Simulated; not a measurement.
## Single-point calculation of CO$_{2}$

- system: CO$_{2}$ (molecule in a box, 3 atoms in the cell)
- method: DFT PBE, scalar-relativistic, plane waves, PAW, no spin polarisation

The structure derives from an entry of the Crystallography Open Database. It belongs to a series of runs on one base structure; here: the molecular layer at its places in the relaxed adsorbed structure.

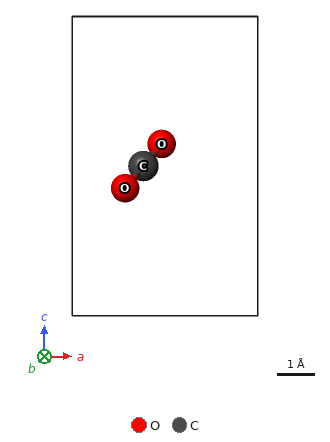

*The structure as given in the input (ball-and-stick view of the cell of the calculation, with the vacuum cut short, along the b axis). An atom can appear more than once, as a periodic image.*

Input file:
```yaml
crystal:
  lattice:
    - [5.8769161226, 0.0, 0.0]
    - [-2.9384580613, 5.0895586581, 0.0]
    - [0.0, 0.0, 27.4509510213]
  atoms:
    - { symbol: O, position: [0.4819931413, 0.9639862827, 0.7360410094] }
    - { symbol: C, position: [0.3835846855, 0.7671693709, 0.713975595] }
    - { symbol: O, position: [0.2851421007, 0.5702842013, 0.6918776507] }
basis:
  ecutwfc: 420
kpoints:
  mp_grid: { grid: [4, 4, 1] }
hamiltonian:
  xc: pbe
scf:
  occupations: { method: gaussian, width: 0.1 }
output:
  forces: true
  eigenvalues: true
  write_density: true
  volumetric_format: npy
efield:
  axis: 3
  dipole_correction: true
  ramp_width: 0.04
```

Machine: 4 threads of AMD EPYC (Zen 3), 32 GiB of memory available, shared host.

Command:
```bash
dft run input.yaml --threads 4 --pin off --max-ram 10240MiB --backend cpu --events-out ev --progress --plain --runs-dir out
```

What the program printed:
```
Engine: dft, x86_64-unknown-linux-gnu
Pseudopotentials: kind: paw
Pseudopotential: O, paw, valence charge 6, recommended cutoff 420 eV (normal), O.paw
Pseudopotential: C, paw, valence charge 4, recommended cutoff 420 eV (normal), C.paw
Functional definition: PBE
  parameter kappa = 0.804
  parameter beta = 0.06672455060314922
  exchange = pbe_x(kappa = kappa, mu = beta*pi^2/3)
  correlation = pbe_c(beta = beta)
Crystal: 3 atoms, lattice volume = 821.083 Å³
Basis set: ecut = 420 eV, 16015 PW (Γ), exchange–correlation on 80×80×384 points (8 copies of the dense FFT grid, shifted against one another)
Bands: 12, of which v1, the nominal top of the filled ones, is band 8 counted from 1 (7 counted from 0)
Symmetry: 2 space group operations
Space group: Cm (ITA 8), of the structure as read, at distance tolerance 9.4e-5 Å
k-points: 7 of 16 (time reversal used)
Non-local potential: O, projectors of the file, l = 0: 2, l = 1: 2, l = 2: 1
Non-local potential: C, projectors of the file, l = 0: 2, l = 1: 2, l = 2: 1
PAW form: soft (Blöchl's): semilocal exchange-correlation on the pseudo side does not see the compensation charge
PAW one-centre angular grid: O, 110 points (default); XC on 64 Gauss nodes
PAW one-centre angular grid: C, 110 points (default); XC on 64 Gauss nodes
Initial density: superposition of atomic densities (neutral atoms: chi_scale 0, normalization atom), corrected by the library's trained network
Initial wavefunctions: pseudopotential atomic-orbital guess
Functional: x = pbe(κ = 0.804, μ = 0.2195149727645171), c = pbe(β = 0.06672455060314922)
SCF iter   1: F=—  HF=-1384.853826 eV  |F-HF|=—  |Δ(HF+E_count)|=         —  Δρ=2.81e-3  dr2=7.57e-2  ethr=1.77e-3  p=0.001 e·Å  D=1.23e-4 V/Å  ΔV_dip=-0.00 eV  dr2_dipole=1.17e-10  V_vac-E_F(+/−)=5.33/5.33 eV  ⟨swp⟩=6.0  Hψ=581  notcnv=0
efield: sawtooth ramp at fractional position 0.1940 (placed from the atoms, in the widest stretch of the axis that holds none; the zero of the levels goes with the place), width 0.0400; the density the first Hamiltonian is built on has a dipole p = 0.001 e·Å; the dipole correction subtracts the counter field D = 1.23e-4 V/Å, which shifts the + side's vacuum level by -0.00 eV against the − side's; the planar-averaged density in the ramp window peaks in size at 1.0e-6 e/Å³
preconditioner: auto → Resta (q_TF=auto, 1.415 Å⁻¹)  ε∞=1.2  [insulator: Δε(μ)=7.394 eV  Ē_g=11.322 eV  σ=0.100 eV  W_gap=1.00  n_scr=54 (ndim 8)  ℏωp=4.5 eV  f_vac=0.903  D(μ)=0.00/eV (n_scr^D=0)  ε∞_Penn≈1.2  vacuum switching on, ρ_ref=9.3e-3 e/Å³]
SCF iter   2: F=—  HF=-1384.843865 eV  |F-HF|=—  |Δ(HF+E_count)|=   9.96e-3  Δρ=2.15e-3  dr2=2.65e-2  ethr=4.73e-4  p=0.001 e·Å  D=1.26e-4 V/Å  ΔV_dip=-0.00 eV  dr2_dipole=7.00e-9  V_vac-E_F(+/−)=5.30/5.31 eV  ⟨swp⟩=2.1  Hψ=225  notcnv=0
SCF iter   3: F=—  HF=-1384.837670 eV  |F-HF|=—  |Δ(HF+E_count)|=   6.19e-3  Δρ=5.32e-4  dr2=9.59e-4  ethr=1.65e-4  p=0.001 e·Å  D=1.12e-4 V/Å  ΔV_dip=-0.00 eV  dr2_dipole=1.67e-10  V_vac-E_F(+/−)=5.35/5.35 eV  ⟨swp⟩=2.0  Hψ=147  notcnv=0
SCF iter   4: F=—  HF=-1384.838428 eV  |F-HF|=—  |Δ(HF+E_count)|=   7.58e-4  Δρ=9.01e-5  dr2=2.46e-5  ethr=6.00e-6  p=0.001 e·Å  D=1.23e-4 V/Å  ΔV_dip=-0.00 eV  dr2_dipole=7.45e-9  V_vac-E_F(+/−)=5.36/5.36 eV  ⟨swp⟩=3.0  Hψ=146  notcnv=0
SCF iter   5: F=—  HF=-1384.838543 eV  |F-HF|=—  |Δ(HF+E_count)|=   1.16e-4  Δρ=2.45e-5  dr2=4.38e-6  ethr=1.54e-7  p=0.000 e·Å  D=8.46e-5 V/Å  ΔV_dip=-0.00 eV  dr2_dipole=2.83e-8  V_vac-E_F(+/−)=5.37/5.37 eV  ⟨swp⟩=2.4  Hψ=134  notcnv=0
SCF iter   6: F=—  HF=-1384.838544 eV  |F-HF|=—  |Δ(HF+E_count)|=   4.16e-7  Δρ=1.18e-5  dr2=6.77e-7  ethr=2.74e-8  p=0.001 e·Å  D=1.17e-4 V/Å  ΔV_dip=-0.00 eV  dr2_dipole=3.45e-9  V_vac-E_F(+/−)=5.37/5.37 eV  ⟨swp⟩=3.0  Hψ=149  notcnv=0
SCF iter   7: F=-1384.838545 eV  HF=-1384.838545 eV  |F-HF|=9.57e-8  |Δ(HF+E_count)|=   8.71e-7  Δρ=3.48e-6  dr2=4.73e-8  ethr=6.25e-10  p=0.001 e·Å  D=1.10e-4 V/Å  ΔV_dip=-0.00 eV  dr2_dipole=2.11e-10  V_vac-E_F(+/−)=5.37/5.37 eV  ⟨swp⟩=10.0  Hψ=548  notcnv=0
SCF 1 converged in 7 iterations: F = -1384.838545 eV  dr2 = 4.73e-8
  greatest PAW one-centre occupation: 0.884 electrons in one spin orbital (limit 2), on the O atom at site 0 (counted from 0), in its partial waves of l = 0
SCF converged after 7 iterations
Free energy (F): -1384.838545 eV
Harris-Foulkes:  -1384.838545 eV  (|F-HF|=9.57e-8)
Internal energy: -1384.838545 eV  (E = F + TS)
E sigma→0 (E₀):  -1384.838545 eV
Fermi energy:    -5.004566 eV
Dipole field:    D = 0.000101 V/Å  (p = 0.000457 e·Å, saw-weighted, corrected)
Work function:   Φ+ = 5.3673 eV   Φ− = 5.3701 eV
Levels:          The Fermi level and band energies are counted from a zero that moves with the ramp; work functions are not
--- Per-component energies (eV) ---
  E_band       = -248.460283
  E_kinetic    = 434.444280
  E_local      = -4740.985592  (includes V_loc(G=0)·N_el)
  E_nonlocal   = 124.858518
  E_hartree    = 2126.702187
  E_xc         = -191.206852
  E_vxc        = -241.634479  (∫ρ·V_xc dr)
  E_paw        = -415.665874  (= ΣΔE_a)
  E_vpaw       = -78.551659  (= ΣTr[D̂ρ^β])
  E_aug_tail   = 0.004889  (compensation charges beyond the density's cutoff)
  E_efield     = 0.000000  (sawtooth field / dipole correction)
  E_vefield    = -0.000000  (∫n·V_field dr)
  E_ewald      = 1277.009900
  E_smearing   = -0.000000  (= −TS)
  E_closure    = 0.000000  (closes the sum)
  Σ components = -1384.838545   (vs F -1384.838545, Δ=0.00e0)
--- Forces (eV/Å), atoms counted from 1 ---
  atom   1  O      0.00000000    -0.00726235     0.00098348
  atom   2  C     -0.00000000    -0.05454864    -0.03772433
  atom   3  O      0.00000000     0.06180818     0.03675234
  max |Σ_I F_I| component: 1.15e-5 eV/Å
--- Band table (eV; the first three rows and the last of 7) ---
  k-point 0: bands = ["-28.7292", "-27.7386", "-13.4924", "-12.3068", "-12.2811", "-12.2769", "-8.7078", "-8.7050", "-1.3392", "-0.1261", "-0.0988", "0.2331"]
  k-point 1: bands = ["-28.7286", "-27.7392", "-13.4843", "-12.3121", "-12.2901", "-12.2884", "-8.6918", "-8.6898", "-0.9725", "-0.1352", "-0.1089", "0.5826"]
  k-point 2: bands = ["-28.7281", "-27.7398", "-13.4759", "-12.3290", "-12.2956", "-12.2918", "-8.6787", "-8.6719", "-0.2715", "-0.1439", "-0.1192", "0.9032"]
  k-point 6: bands = ["-28.7286", "-27.7392", "-13.4839", "-12.3114", "-12.2960", "-12.2896", "-8.6961", "-8.6913", "-0.2844", "-0.1325", "-0.1248", "1.2602"]
```

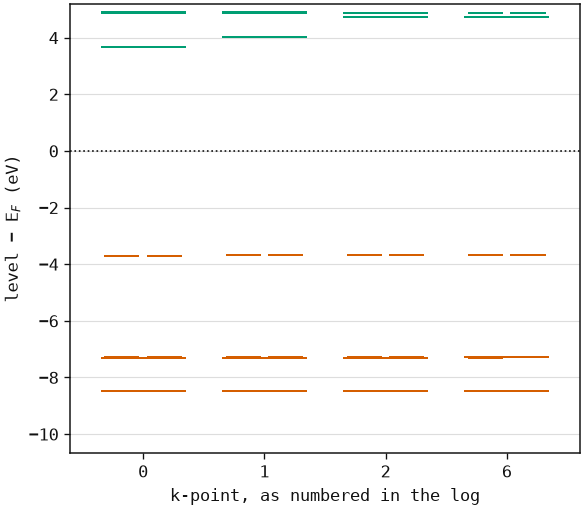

*Kohn–Sham levels near the Fermi level (dotted) at the few k-points that the log prints; levels within 0.02 eV of each other stand side by side.*

Among these points the highest filled and lowest empty levels are 7.33 eV apart, which is the gap on the mesh.

Key numbers:

| quantity | value |
| --- | --- |
| outcome | converged |
| electrons treated | 16 |
| free energy | −1384.8385 eV |
| Fermi energy | −5.005 eV |
| gap on the k-point mesh | 7.33 eV |
| largest force (length of the vector) | 0.072 eV/Å |
| wall time | 2.4 s (CPU time 8.8 s) |
| peak memory | 0.9 GiB |
